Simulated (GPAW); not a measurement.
# Energy loss in GaP at growing momentum

GaP in the cubic space group F4̄3m, a = 5.450 Å. GPAW computed the loss function with LDA in the random-phase approximation, with local fields, on 10 × 10 × 10 k-points and with Lorentzian lines of 0.40 eV full width. Each curve belongs to one momentum that the fast electron hands over, and is widened by a Gaussian of 0.8 eV, much as a spectrometer would do.

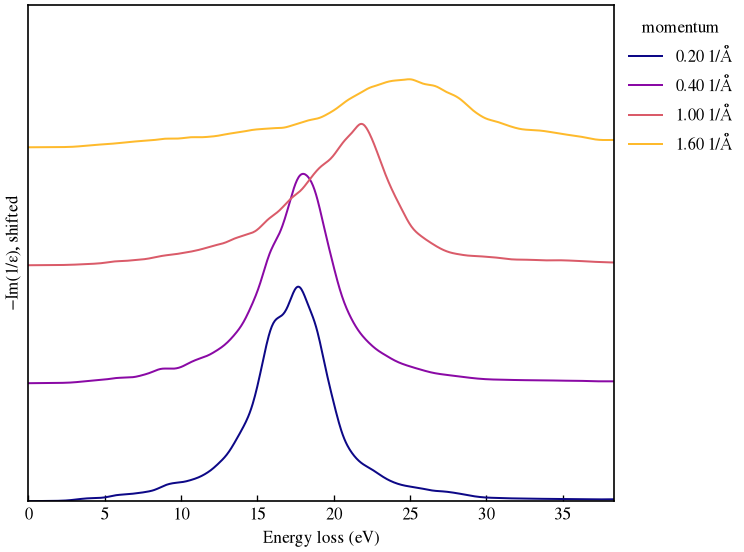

| momentum (1/Å) | highest point (eV) | its height |
| --- | --- | --- |
| 0.20 | 17.7 | 3.41 |
| 0.40 | 18.0 | 3.33 |
| 1.00 | 21.8 | 2.25 |
| 1.60 | 25.0 | 1.08 |

The highest point moves up with momentum, from 17.7 to 25.0 eV. Such a step can come from weight that passes from one maximum to another, rather than from one excitation that shifts. The momentum points along a body diagonal of the cube.

The run also holds a curve at 2.40 1/Å, not shown here: the loss there is too flat to have a clear peak. Small ripples in the curves can come from the mesh.

Measured cost: 6 s on 8 MPI ranks of Intel Xeon 6975P-C (Granite Rapids), shared host (GPAW, whole script, LDA, GaP, 2 atoms, k-mesh 10×10×10, cutoff 450 eV, screening cutoff 50 eV).
